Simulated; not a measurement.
# Charge state −1 of V_Si-N_C in SiC (F-43m), part 2 of 2

How does the lattice of SiC (F-43m) respond to V_Si-N_C at charge −1, and which states lie at the filling edge? The model is a cell of 54 host atoms with 1 site emptied and N put on another atom's site.

Plane-wave PAW DFT, r2SCAN; relaxation and single points of a defect supercell at fixed charge in a uniform background.

So far: The starting structure; Geometry, r2SCAN.

## (2) Geometry, r2SCAN (continued)

Level of this step: plane-wave PAW DFT, r2SCAN; relaxation of all atoms of a defect supercell at fixed charge in a uniform background; PAW set soft_1.

Relaxation path:

```tsv
step	energy less that of the first step (eV)	largest force component (eV/Å)
1	0.0000	2.6024
2	-2.3790	1.6772
3	-3.0121	0.9607
4	-3.1359	0.2806
5	-3.1422	0.0482
6	-3.1429	0.0062
```

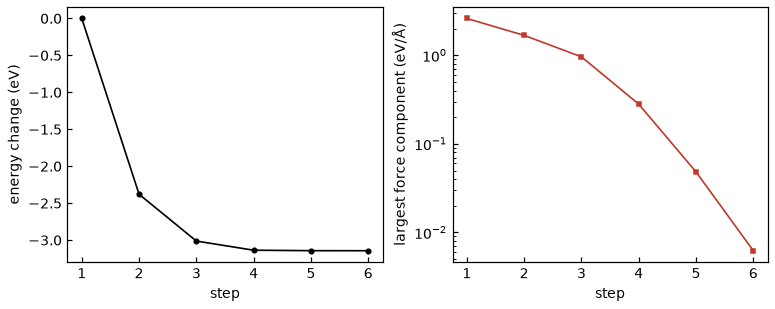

Energy and largest force along the relaxation.

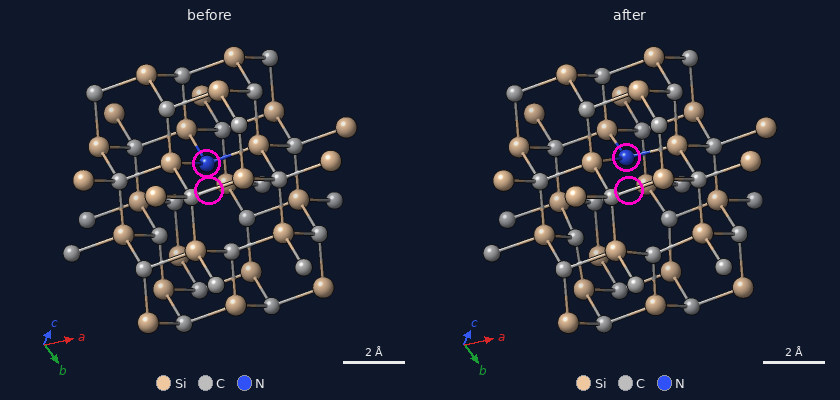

Before and after: the atoms that start within 5 Å of the centre. N30, which moves most, is ringed if it is among them. A ring with no atom in it marks the empty centre.

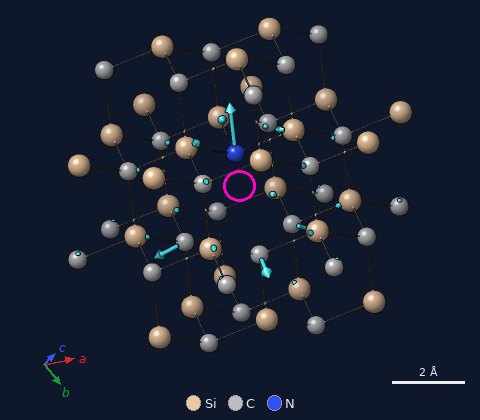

Displacements in the relaxation from the typed sites near the centre, exaggerated, the mean shift taken out; the longest in the cell stands for 0.22 Å. A ring marks the centre wherever it is empty.

The atoms that moved most (Å, from the sites as typed, ahead of the random displacement, the mean shift of all atoms taken out):

```tsv
atom	dx	dy	dz	length
N30	-0.127	0.127	-0.127	0.221
C18	0.092	-0.092	-0.073	0.149
C34	-0.073	-0.091	0.092	0.149
C35	0.084	0.065	0.084	0.135
Si29	0.017	0.044	0.017	0.050
Si25	-0.043	-0.018	0.019	0.050
Si46	0.019	-0.018	-0.043	0.050
Si52	0.007	-0.028	-0.020	0.035
```

The largest force component ends at 0.0062 eV/Å, within the tolerance of 0.02 eV/Å. The energy fell by 3.14 eV, counted from the randomly displaced start.

The atoms nearest to the centre after the run:

```tsv
atom	distance (Å)
N30	1.163
Si25	2.335
Si29	2.340
Si46	2.340
C35	2.505
C18	2.515
C34	2.520
Si31	3.190
Si52	3.194
C8	3.194
Si13	3.195
Si17	3.195
C12	3.196
C26	3.197
Si33	3.199
C28	3.200
```

## (3) Single point

This run also reports how far each state near the gap is spread, and the spin density at the nuclei.

qm1_M2.point/input.yaml

```yaml
crystal:
  checkpoint: "../qm1_M2.relax.run"
  host: checkpoint
total_charge: -1
basis:
  ecutwfc: 500
  xc_grid: 2
hamiltonian:
  xc: r2scan
  pseudopotentials: { kind: paw, paw: { folder: soft_1 } }
kpoints:
  mp_grid: { grid: [2, 2, 2], shift: [0.5, 0.5, 0.5] }
magnetization:
  spin_polarized: true
  initial_magnetization: 2
  spin_locking: { lock_magnetization: hard }
scf:
  occupations: { method: fixed }
  max_iter: 60
output:
  forces: true
  eigenvalues: true
  charged_corrections:
    epsilon: 7.06
    static_epsilon: 10.43
    defect_position: [0.375, 0.541667, 0.708333]
  eigenstates: { localisation: true }
  populations: true
  efg: {}
  band_densities: [{ bands: [v1, v1] }, { bands: [c1, c1] }]
  write_density: true
  write_potential: true
  volumetric_format: npy
checkpoint:
  read: "../qm1_M2.relax.run"
  write: "../qm1_M2.point.run"
  compress: false
  write_wavefunctions: false
  write_every: 100000
```

Started as:

```
> dft run input.yaml --threads 4 --pin off --max-ram 7536MiB --backend cpu --events-out ev --progress --plain --runs-dir out
```

Numbers of over 12 decimals in the logs are rounded to 6 here.

Output:

```text
[...]
Warning: the atoms were moved onto the symmetric positions of the space group found under crystal.symmetry.tolerance 1.0e-5 (fractional; [...]
[...]
Warning: checkpoint.read: the run can stay near the saved state's solution: 44 site(s) moved relative to the saved geometry (max |Δs| = 5.321e-6 fractional); [...]
crystal.checkpoint: the structure is that of <dir>, a `relax` run, at its step 6: its result, under r2scan at a charge of -1 e; 53 atoms read, 0 with a starting moment; crystal.structure_sha256 for this input is
[...]
Crystal: 53 atoms, lattice volume = 558.142 Å³
Basis set: ecut = 500 eV, 14163 PW (Γ), exchange–correlation on 144×144×144 points (8 copies of the dense FFT grid, shifted against one another)
Bands: 161, of which v1, the nominal top of the filled ones, is band 107 counted from 1 (106 counted from 0)
Symmetry: 2 space group operations
[...]
k-points: 3 of 8 (time reversal used)
[...]
Starting moments: Σ|m| = 2 μB on 53 of 53 sites; this step starts from the density that it was given
[...]
SCF iter   1: F=—  HF=-23545.546803 eV  |F-HF|=—  |Δ(HF+E_count)|=         —  Δρ=1.44e-6 (↑1.32e-6 ↓1.44e-6)  dr2=2.97e-8  dr2_τ=2.91e-8  dr2_m=3.42e-9  M=2.000 μB ∫|m|=2.235 μB  β_m=1.20  ethr=1.45e-7  ⟨swp⟩=4.0  Hψ=6387  notcnv=0  defer=306
eigensolver tolerance schedule: the retry pair's looser diagonalisation over-reported the residual by 10481.07 of it (diagonalisation noise at 0.97 of the residual, at the tolerance the schedule requests for it); [...]
[...]
SCF iter   2: F=—  HF=-23545.546571 eV  |F-HF|=—  |Δ(HF+E_count)|=   2.32e-4  Δρ=7.86e-7 (↑7.46e-7 ↓7.86e-7)  dr2=1.21e-8  dr2_τ=1.68e-10  dr2_m=1.62e-10  M=2.000 μB ∫|m|=2.235 μB  β_m=1.20  ethr=1.39e-11  ⟨swp⟩=21.0  Hψ=10560  notcnv=0  κ⁻¹=1.0e0(r=1)
SCF iter   3: F=-23545.546571 eV  HF=-23545.546571 eV  |F-HF|=1.08e-9  |Δ(HF+E_count)|=   1.25e-9  Δρ=5.55e-7 (↑5.48e-7 ↓5.55e-7)  dr2=5.97e-9  dr2_τ=2.62e-11  dr2_m=6.86e-12  M=2.000 μB ∫|m|=2.235 μB  ethr=5.66e-12  ⟨swp⟩=6.0  Hψ=4637  notcnv=0
SCF 1 converged in 3 iterations: F = -23545.546571 eV  dr2 = 5.97e-9
[...]
this state was not tested for a lower state beside it, because the mixer in use, unlike msr1, does not test its closes by its own steps (another_mixer; see scf.mixing.algorithm and scf.lower_state_search)
SCF converged after 3 iterations
Magnetization: 2.0000 μB (108.0000 up, 106.0000 down)
Absolute magnetization: 2.2399 μB (∫|ρ↑−ρ↓|, with the PAW one-centre terms)
[...]
Per-site moments (μB) at R_I (Å): [(-5.749233704464007e-5, 0.777137), (0.00125415, 0.778865), (-0.000106524, 0.777236), [... 50 left out ...]
Free energy (F): -23545.546571 eV
[...]
Internal energy: -23545.546571 eV  (E = F + TS)
E sigma→0 (E₀):  -23545.546571 eV
Fermi energy:    9.665529 (↑ 9.554574, ↓ 9.665529) eV
[...]
--- Forces (eV/Å), atoms counted from 1 ---
  atom   1  Si     0.00345108     0.00087766    -0.00033108
  atom   2  C      0.00036996     0.00037259    -0.00000510
  [... 5 atoms left out ...]
  atom   8  C     -0.00143975     0.00054918    -0.00083624
  [... 9 atoms left out ...]
  atom  18  C     -0.00006616    -0.00121458    -0.00236661
  [... 6 atoms left out ...]
  atom  25  Si    -0.00140055    -0.00035865    -0.00140580
  [... 3 atoms left out ...]
  atom  29  Si    -0.00055941     0.00400955    -0.00055941
  atom  30  N     -0.00036376    -0.00169874    -0.00036376
  atom  31  Si     0.00422129     0.00126744    -0.00306423
  [... 2 atoms left out ...]
  atom  34  C     -0.00236661    -0.00121458    -0.00006616
  atom  35  C      0.00000551     0.00127771     0.00000551
  [... 10 atoms left out ...]
  atom  46  Si    -0.00140580    -0.00035865    -0.00140055
  [... 5 atoms left out ...]
  atom  52  Si    -0.00306423     0.00126744     0.00422129
  [... 1 atom left out ...]
  max |Σ_I F_I| component: 1.82e-3 eV/Å
--- PAW observables at the nuclei: V_zz in 10²¹ V/m², potentials from the cell's mean, atoms counted from 1 ---
  [... 14 lines on atoms farther from the defect left out ...]
  atom   8  C  V_zz =    +0.379206   η = 0.4634   by run symmetry: allowed
            electrostatic potential = -417.904914 V   contact ρ = 865.478555 e/Å³   contact ρ_s (e/Å³): all electrons +0.003452, valence +0.005178
  [... 18 lines on atoms farther from the defect left out ...]
  atom  18  C  V_zz =    +2.067461   η = 0.0482   by run symmetry: allowed
[...]
atom  25  Si V_zz =    +1.622738   η = 0.6404   by run symmetry: allowed
[...]
atom  29  Si V_zz =    +1.662434   η = 0.6590   by run symmetry: allowed
[...]
atom  30  N  V_zz =    -5.877540   η = 0.0047   by run symmetry: allowed
[...]
atom  31  Si V_zz =    -2.029041   η = 0.0688   by run symmetry: allowed
[...]
atom  34  C  V_zz =    +2.067461   η = 0.0482   by run symmetry: allowed
[...]
atom  35  C  V_zz =    +1.714257   η = 0.0781   by run symmetry: allowed
[...]
atom  46  Si V_zz =    +1.622738   η = 0.6404   by run symmetry: allowed
[...]
atom  52  Si V_zz =    -2.029041   η = 0.0688   by run symmetry: allowed
[...]
--- Charged-cell corrections in eV (Makov–Payne, q = -1.000 e, ε = 7.060 of the electrons, 10.430 with the ions) ---
[...]
E_corr1          = +0.357746  (monopole, q²α_M/2εL)
  F Makov-Payne    = n/a  (the rows are of the electrons' constant alone; dft place-levels tells what screens the charge)
[...]
--- Band table (eV; the first three rows and the last of 6) ---
[...]
[... further k-points left out ...]
--- Löwdin populations: 53 sites ---
  site symbol       q [e]    m [muB]
     0     Si      2.9585    -0.0000
     1      C      4.9779     0.0021
  [... 5 atoms left out ...]
     7      C      4.9776     0.0032
  [... 9 atoms left out ...]
    17      C      4.8514     0.6180
  [... 6 atoms left out ...]
    24     Si      2.8658    -0.0006
  [... 3 atoms left out ...]
    28     Si      2.8644    -0.0003
    29      N      5.9042     0.0221
    30     Si      2.9583    -0.0168
  [... 2 atoms left out ...]
    33      C      4.8514     0.6180
    34      C      4.8819     0.5459
  [... 10 atoms left out ...]
    45     Si      2.8658    -0.0006
  [... 5 atoms left out ...]
    51     Si      2.9583    -0.0168
  [... 1 atom left out ...]
  spilling = 0.010715 (of n_electrons = 214.000000)
--- Band densities, each state counted as filled ---
  window                                       electrons  max residual (eV)  cut levels
  bands: [v1, v1]                    1.000000 + 1.000000             6.3e-5           0
  bands: [c1, c1]                    1.000000 + 1.000000             7.4e-5           0
```

Run time: 54 s. Hardware: 4 threads of Arm Neoverse V2, shared host; peak memory 2.7 GiB.

From eigenstates.tsv, first k-point; energies on the run's zero. The participation number counts the atoms that a state is spread over, of 53; bands count from 0.

```tsv
spin	band	energy (eV)	occupation	participation	largest share on	share
down	100	8.126	1.00	37.6	C16	0.05
down	101	8.290	1.00	35.7	C35	0.06
down	102	8.297	1.00	34.6	C35	0.06
down	103	8.726	1.00	34.6	C37	0.05
down	104	8.726	1.00	36.3	C14	0.05
down	105	9.614	1.00	10.4	C35	0.18
down	106	10.766	0.00	6.1	C35	0.35
down	107	11.190	0.00	5.1	C18	0.31
down	108	11.901	0.00	46.8	Si9	0.03
down	109	11.958	0.00	48.1	Si36	0.03
down	110	11.977	0.00	46.3	C35	0.04
up	102	8.220	1.00	35.8	C4	0.05
up	103	8.549	1.00	27.8	N30	0.10
up	104	8.647	1.00	33.8	C37	0.05
up	105	8.990	1.00	15.0	N30	0.17
up	106	9.326	1.00	6.2	C35	0.35
up	107	9.555	1.00	5.7	C18	0.28
up	108	11.883	0.00	47.0	Si9	0.03
up	109	11.918	0.00	47.4	Si9	0.03
up	110	11.938	0.00	47.7	Si11	0.03
up	111	12.681	0.00	46.0	Si48	0.04
up	112	12.690	0.00	44.0	Si19	0.04
```

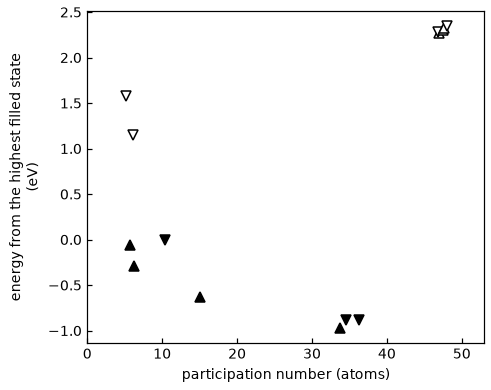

States next to the filling edge at the first k-point: energy against spread. Filled marks are occupied, open marks empty; triangles up and down are the spins.

Under r2SCAN at the first k-point of a 2×2×2 shifted mesh, the highest filled state is spin down, spread over 10 of 53 atoms, and the lowest empty one, 1.15 eV above it, is spin down, spread over 6 of 53 atoms.

Löwdin populations of the atoms near the centre, and their excess over far atoms of the same element, which can also hold differences between inequivalent host sites (the log counts sites from 0):

```tsv
atom	distance from the centre (Å)	electrons	excess
N30	1.16	5.904	-
Si25	2.34	2.866	-0.098
Si29	2.34	2.864	-0.099
Si46	2.34	2.866	-0.098
C35	2.50	4.882	-0.097
C18	2.51	4.851	-0.127
C34	2.52	4.851	-0.127
Si31	3.19	2.958	-0.005
```

The largest moments in the atoms' spheres: C34 0.33, C18 0.33, C35 0.29, C53 0.05, C32 0.05, C49 0.05 μB.

Isotropic hyperfine couplings from the contact spin densities (Fermi contact term with core polarisation, no dipolar part), the largest:

```tsv
atom	isotope	distance from the centre (Å)	contact spin density (e/Å³)	A (MHz)
C18	13C	2.51	0.885	73.8
C34	13C	2.52	0.885	73.8
C35	13C	2.50	0.846	70.5
Si5	29Si	3.88	-0.219	14.4
Si21	29Si	3.88	-0.219	14.4
Si23	29Si	3.87	-0.193	12.7
C49	13C	4.95	0.151	12.6
C32	13C	4.96	0.150	12.5
C53	13C	4.95	0.150	12.5
Si17	29Si	3.20	-0.171	11.3
```

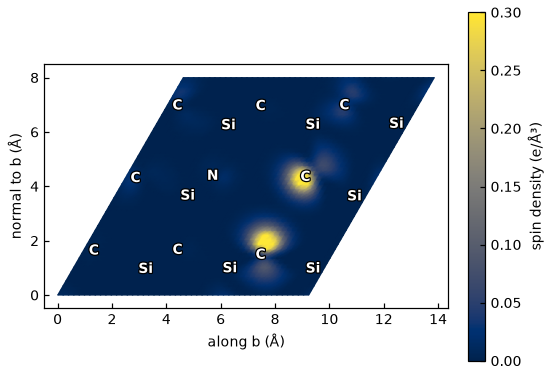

Spin density in the bc plane at fractional x = 0.375, through the centre, with atoms of Si and C and N within 0.45 Å of it.

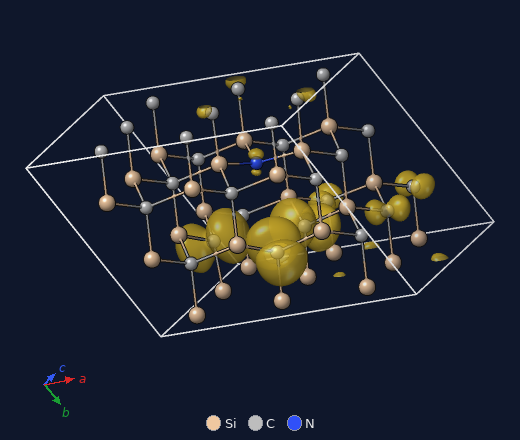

Surface of spin density = 0.025 e/Å³, which holds about 70 % of the integral of its size.

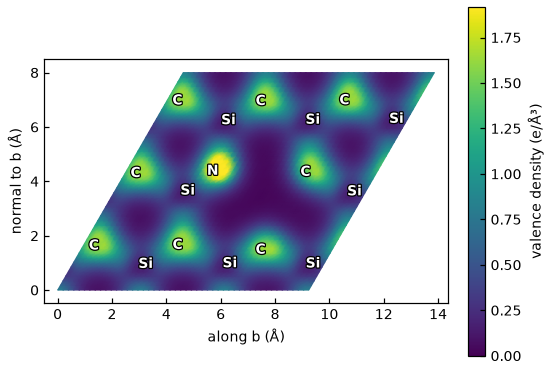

Valence density in the bc plane at fractional x = 0.375, through the centre, with atoms of Si and C and N within 0.45 Å of it. It is the smooth field of the valence electrons, not physical close to the nuclei.

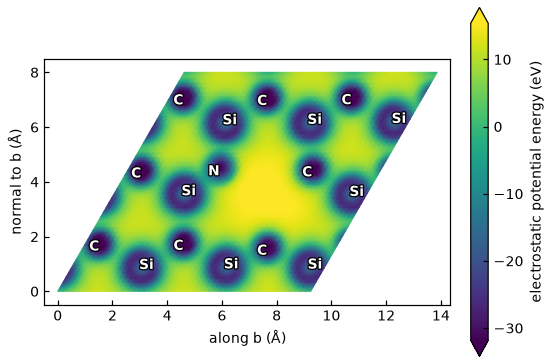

Electrostatic potential energy in the bc plane at fractional x = 0.375, through the centre, with atoms of Si and C and N within 0.45 Å of it. With pseudopotentials it is smooth inside the atoms' cores, unlike the true potential.

From the caveats of place-levels on the r2SCAN run of this state at a 2×2×2 shifted mesh, each cut to its opening words:

- charge −1 (2 μB): it parts from the run at its places by a charge that spreads by about 1.4 Å along one vector (1.3 Å or more is wide), by its potential at epsilon 7.06, taken [...]
- charge −1 (2 μB): the far atoms show a dipole or second moment of the defect's charge, for which the correction takes or leaves out 0.215 eV: further moments aren't read, and [...]
- charge −1 (2 μB): flagged: stability check not made

## (4) Results

```yaml
charge: −1
total_moment: 2.00 μB, locked in the input
energy_gained_in_the_first_finished_relaxation_of_this_state_as_set_up: 3.14 eV, from the randomly displaced start
largest_displacement_from_the_ideal_sites: 0.22 Å
atoms_nearest_to_the_centre: N 1.16, Si 2.34, Si 2.34, Si 2.34, C 2.50, C 2.51, C 2.52 Å
correction_by_place_levels_image_charge_and_alignment_r2scan: 0.67 eV
highest_filled_state_at_the_first_k_point: spin down, spread over 10 of 53 atoms
lowest_empty_state_at_the_first_k_point: 1.15 eV above it, spin down, spread over 6 of 53 atoms
largest_contact_hyperfine_coupling: 74 MHz (13C, C18)
```

At charge −1 the cell relaxes by 3.14 eV from its start (a figure that depends in part on that start) in its first finished relaxation; after the last one (r2SCAN) atoms stand up to 0.22 Å from the ideal sites; at the first k-point the highest filled state is spread over 10 of 53 atoms and the lowest empty one lies 1.15 eV above it. place-levels (r2SCAN) holds charge −1 at 2 μB (lowest) and 0 μB (0.38 eV over the lowest), and puts (0/−1) at 1.25 eV and (−1/−2) at 1.83 eV (with band filling) (no change of the lowest state) above the valence top, with a gap of 1.71 eV. The energy fell by 3.143 eV from the randomly displaced start; against the sites as typed, N30 ends farthest off, by 0.22 Å, once the mean shift is taken out. Against a neutral run at the same places, place-levels reads the difference in charge as wide (1.42 Å where it is widest against the cell, wide from 1.31 Å); the carrier so read can be that of either run. Keep in mind: r2SCAN makes the gap too small and tends to spread out bound carriers.

[Logs are printed without paths, hosts, clocks, repeated set-up lines and the standing remarks that a program may print on its own settings, such as how far it seeks lower states.]

[Hosts, paths, dates, database ids (printed as entryN), source tags and the programs' standing remarks are cut or masked in the printed files.]

[A defect's name tells the site on which it was built; relaxed atoms can leave that site.]

[For some hosts the program warned that the k-mesh of the response run may be too coarse for force constants and the static dielectric constant; such warnings are not shown here.]
